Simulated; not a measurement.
# How the field shapes the ⁴³Ca line of Ca(BH₄)₂

Ca(BH₄)₂ (space group Fddd, No. 70). The field gradients at the nuclei come from a PBEsol calculation by the program. ⁴³Ca has spin 7/2. Drawn is its central transition under fast spinning, to second order in the quadrupolar coupling, with 0.25 ppm of broadening; dotted lines mark the isotropic shift.

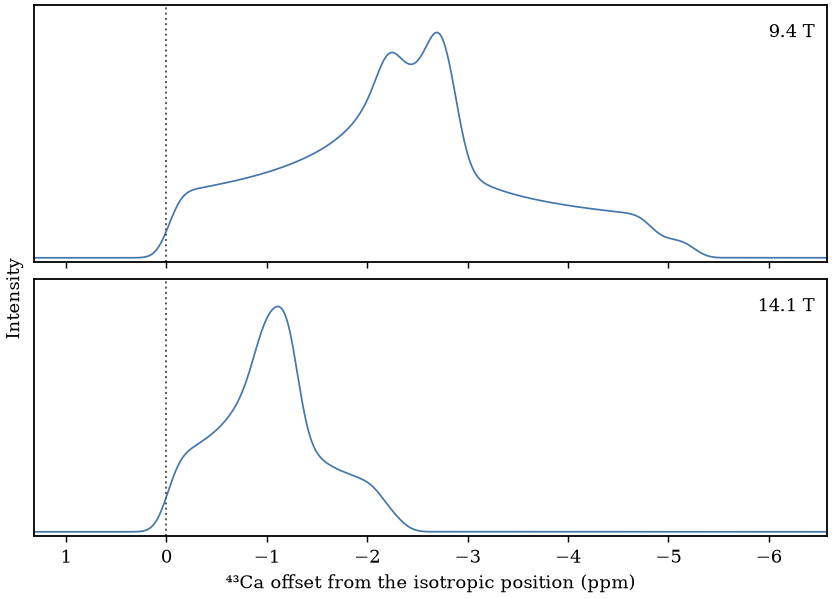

| site | neighbours | atoms in the computed cell | C_Q (MHz) | η |
| --- | --- | --- | --- | --- |
| Ca | 12 H at 2.31 to 2.61 Å | 2 | 0.74 | 0.81 |

One site gives one such line: its steps and horns come from crystallites in all orientations, not from several sites. The second-order effect pulls the line to the right of its isotropic position, the centre of gravity of Ca by 2.3 ppm at 9.4 T and by 1.0 ppm at 14.1 T. In ppm it falls with the square of the field, so the line also narrows by the same factor, 2.2.

The run (SCF and fields at the nuclei, PBEsol, CaB2H8, 22 atoms, k-mesh 4×4×4, cutoff 420 eV) took 4 s on 4 threads of Arm Neoverse V1, shared host.
